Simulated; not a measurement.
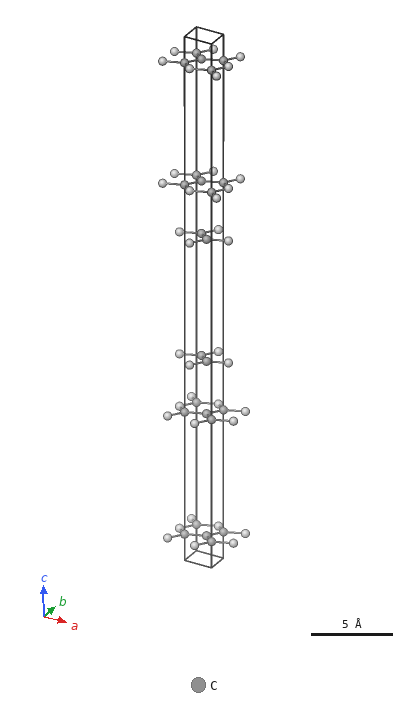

*The structure as given in the input (ball-and-stick view of the cell 3 times as large as that of the calculation, set on its symmetry axes, seen slightly off an axis; neighbours outside the cell are drawn fainter). An atom can appear more than once, as a periodic image.*

Near neighbours in the periodic cell (some may lie outside the picture): C has 3 C at 1.42 Å.

**C: single-point calculation**

C (4 atoms in the cell), computed with DFT r2SCAN, scalar-relativistic, plane waves, PAW, no spin polarisation.

The structure derives from an entry of the Crystallography Open Database.

## Input
```yaml
crystal:
  lattice:
    - [1.2299994602, 0.7101405194, 11.15]
    - [-1.2299994602, 0.7101405194, 11.15]
    - [0.0, -1.4202810389, 11.15]
  atoms:
    - { symbol: C, position: [0.05, 0.05, 0.05] }
    - { symbol: C, position: [0.95, 0.95, 0.95] }
    - { symbol: C, position: [0.283, 0.283, 0.283] }
    - { symbol: C, position: [0.717, 0.717, 0.717] }
basis:
  ecutwfc: 500
kpoints:
  mp_grid: { grid: [12, 12, 12] }
hamiltonian:
  xc: r2scan
scf:
  occupations: { method: gaussian, width: 0.1 }
output:
  forces: true
  stress: true
  eigenvalues: true
```

Hardware: 2 threads of Intel Xeon (Granite Rapids), 32 GiB of memory available, shared host.

Launched with:
```bash
dft run input.yaml --threads 2 --pin off --max-ram 5120MiB --backend cpu --events-out ev --progress --plain --runs-dir out
```

## The program's output
```
basis.fft_grid_basis auto: the FFT boxes are laid along the combinations [[1, 0, -1], [0, 1, -1], [0, 0, 1]] of the cell's own vectors, 2.460, 2.460 and 11.240 Å long. The dense box has 18×18×90 points. Along the cell's own vectors, as sized, it would have 90×90×90, 25.00 times as many. Of the 12 symmetry operations that the crystal satisfies within crystal.symmetry.tolerance (time reversal apart; of a slab, those that keep its plane) the dense box along the cell's own vectors carries 12, and the one as laid loses 8 of those. basis.fft_grid_basis: typed keeps the cell's own vectors: state it where this run's energies or levels are differenced outside the engine with another run's, or held beside a run that keeps those vectors.
Engine: dft, x86_64-unknown-linux-gnu
Pseudopotentials: kind: paw
Pseudopotential: C, paw, valence charge 4, recommended cutoff 500 eV (meta_gga), C.paw
Functional definition: r2SCAN
  parameter k0 = 0.174
  parameter k1 = 0.065
  parameter a1 = 4.9479
  exchange = r2scan_x(k0 = k0, k1 = k1, a1 = a1)
  correlation = r2scan_c
Crystal: 4 atoms, lattice volume = 58.435 Å³
Basis set: ecut = 500 eV, 1511 PW (Γ), FFT grids on a1−a3, a2−a3, a3, exchange–correlation on 72×72×360 points (64 copies of the dense FFT grid, shifted against one another)
Bands: 12, of which v1, the nominal top of the filled ones, is band 8 counted from 1 (7 counted from 0)
Symmetry: 12 space group operations
Space group: R-3m (ITA 166), of the structure as read, at distance tolerance 3.9e-5 Å
k-points: 189 of 1728
Non-local potential: C, projectors of the file, l = 0: 2, l = 1: 2, l = 2: 1
PAW form: soft (Blöchl's): semilocal exchange-correlation on the pseudo side does not see the compensation charge
PAW frozen core: C, regenerated for the run's functional (the file was generated under x = pbe(κ = 0.804, μ = 0.2195149727645171), c = pbe(β = 0.06672455060314922))
PAW one-centre angular grid: C, 302 points (default); XC on 239 of its mesh's 2573 points in the sphere
Initial density: superposition of atomic densities (neutral atoms: chi_scale 0, normalization atom), corrected by the library's trained network
Initial wavefunctions: pseudopotential atomic-orbital guess
Functional: x = r2scan, c = r2scan; τ floored in thin density (d = 2e-4 eV/Å³)
SCF iter   1: F=—  HF=-1006.546756 eV  |F-HF|=—  |Δ(HF+E_count)|=         —  Δρ=6.10e-3  dr2=8.45e-3  dr2_τ=8.16e-1  ethr=1.77e-3  ⟨swp⟩=5.7  Hψ=14085  notcnv=0
preconditioner: auto → LDOS  [metal: Δε(μ)=0.000 eV  Ē_g=16.108 eV  σ=0.100 eV  W_gap=0.00  n_scr=6 (ndim 8)  ℏωp=19.4 eV  f_vac=0.398  D(μ)=0.31/eV (n_scr^D=2)  β→1.0]
SCF iter   2: F=—  HF=-1006.626755 eV  |F-HF|=—  |Δ(HF+E_count)|=   8.00e-2  Δρ=1.56e-3  dr2=3.30e-3  dr2_τ=5.84e-5  ethr=5.28e-5  ⟨swp⟩=2.0  Hψ=6055  notcnv=0
SCF iter   3: F=—  HF=-1006.626279 eV  |F-HF|=—  |Δ(HF+E_count)|=   4.76e-4  Δρ=8.47e-4  dr2=1.24e-3  dr2_τ=2.68e-5  ethr=2.06e-5  ⟨swp⟩=2.4  Hψ=4274  notcnv=0
SCF iter   4: F=—  HF=-1006.626026 eV  |F-HF|=—  |Δ(HF+E_count)|=   2.53e-4  Δρ=3.28e-4  dr2=2.01e-4  dr2_τ=1.05e-6  ethr=7.74e-6  ⟨swp⟩=2.3  Hψ=3135  notcnv=0
SCF iter   5: F=—  HF=-1006.626000 eV  |F-HF|=—  |Δ(HF+E_count)|=   2.67e-5  Δρ=6.05e-5  dr2=7.28e-6  dr2_τ=2.55e-8  ethr=1.26e-6  ⟨swp⟩=2.2  Hψ=3305  notcnv=0
SCF iter   6: F=—  HF=-1006.625999 eV  |F-HF|=—  |Δ(HF+E_count)|=   7.86e-7  Δρ=1.18e-5  dr2=2.05e-7  dr2_τ=1.06e-8  ethr=4.55e-8  ⟨swp⟩=2.2  Hψ=3332  notcnv=0
SCF iter   7: F=-1006.625999 eV  HF=-1006.625999 eV  |F-HF|=2.04e-9  |Δ(HF+E_count)|=   1.88e-8  Δρ=3.44e-6  dr2=5.48e-9  dr2_τ=8.29e-10  ethr=6.25e-10  ⟨swp⟩=8.0  Hψ=12611  notcnv=0
SCF 1 converged in 7 iterations: F = -1006.625999 eV  dr2 = 5.48e-9
  greatest PAW one-centre occupation: 0.686 electrons in one spin orbital (limit 2), on the C atom at site 1 (counted from 0), in its partial waves of l = 0
SCF converged after 7 iterations
Free energy (F): -1006.625999 eV
Harris-Foulkes:  -1006.625999 eV  (|F-HF|=2.04e-9)
Internal energy: -1006.624432 eV  (E = F + TS)
E sigma→0 (E₀):  -1006.625215 eV
Entropy (-TS):   -0.001567 eV (-0.392 meV/atom)
Fermi energy:    2.503644 eV
--- Per-component energies (eV) ---
  E_band       = -115.925198
  E_kinetic    = 362.946270
  E_local      = -2329.759619  (includes V_loc(G=0)·N_el)
  E_nonlocal   = 107.651879
  E_hartree    = 1008.449773
  E_xc         = -188.669933
  E_vxc        = -261.424206  (∫ρ·V_xc dr)
  E_paw        = -403.459798  (= ΣΔE_a)
  E_vpaw       = -26.946189  (= ΣTr[D̂ρ^β])
  E_aug_tail   = 0.000021  (compensation charges beyond the density's cutoff)
  E_vtau       = 14.708182  (kinetic-family band-sum trace: ∫τ·v_τ [+ j·A + Jᵃ·Aᵃ] dr)
  E_ewald      = 436.316071
  E_core_change = -0.099095  (= ΣΔE_core)
  E_smearing   = -0.001567  (= −TS)
  E_closure    = -0.000000  (closes the sum)
  Σ components = -1006.625999   (vs F -1006.625999, Δ=0.00e0)
--- Forces (eV/Å), atoms counted from 1 ---
  atom   1  C      0.00000000    -0.00000000     0.20508995
  atom   2  C     -0.00000000     0.00000000    -0.20508995
  atom   3  C      0.00000000    -0.00000000     0.16445099
  atom   4  C     -0.00000000     0.00000000    -0.16445099
  max |Σ_I F_I| component: 5.55e-17 eV/Å
--- Stress (GPa, compression-positive) ---
       -1.300124      -0.000000      -0.000000
       -0.000000      -1.300124      -0.000000
       -0.000000      -0.000000       0.362839
  P = ⅓ Tr σ = -0.7458 GPa (-7.458 kbar)
--- Band table (eV; the first three rows and the last of 189) ---
  k-point 0: bands = ["-18.3802", "-18.2317", "-6.0764", "-5.0763", "-0.7388", "-0.7388", "-0.7289", "-0.7289", "5.9888", "7.9521", "9.0322", "11.2234"]
  k-point 1: bands = ["-18.2057", "-18.0585", "-5.8662", "-4.8719", "-1.4442", "-1.4265", "-1.1016", "-1.0867", "6.2156", "8.1593", "9.2505", "11.2923"]
  k-point 2: bands = ["-17.6839", "-17.5410", "-5.2406", "-4.2650", "-3.2101", "-3.1766", "-1.9474", "-1.9263", "6.8958", "8.7798", "9.8959", "11.2136"]
  k-point 188: bands = ["-18.3802", "-18.2317", "-6.0760", "-5.0770", "-0.7388", "-0.7388", "-0.7289", "-0.7289", "6.3626", "6.9138", "10.6572", "11.2233"]
```

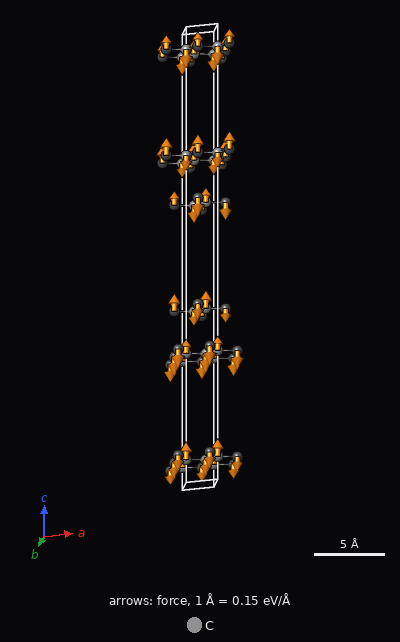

*Forces on the atoms as orange arrows (ball-and-stick view of the cell 3 times as large as that of the calculation, set on its symmetry axes, seen at an oblique angle; neighbours outside the cell are drawn fainter).*

The largest act on C1, C2 (0.21 eV/Å); C3, C4 (0.16 eV/Å). Atoms are counted from 1 in the order of the input and aren't labelled in the picture. The geometry is not a stationary point of this energy.

## Key numbers

```json
{"quantity": "outcome", "value": "converged"}
{"quantity": "space group (tolerance 0.01 Å)", "value": "R-3m (166)"}
{"quantity": "electrons treated", "value": "16"}
{"quantity": "free energy", "value": "−1006.6260 eV"}
{"quantity": "Fermi energy", "value": "2.504 eV"}
{"quantity": "gap on the k-point mesh", "value": "none (metallic)"}
{"quantity": "pressure", "value": "−0.75 GPa"}
{"quantity": "largest force (length of the vector)", "value": "0.205 eV/Å"}
{"quantity": "wall time", "value": "3.8 s (CPU time 7.4 s)"}
{"quantity": "peak memory", "value": "0.57 GiB"}
```
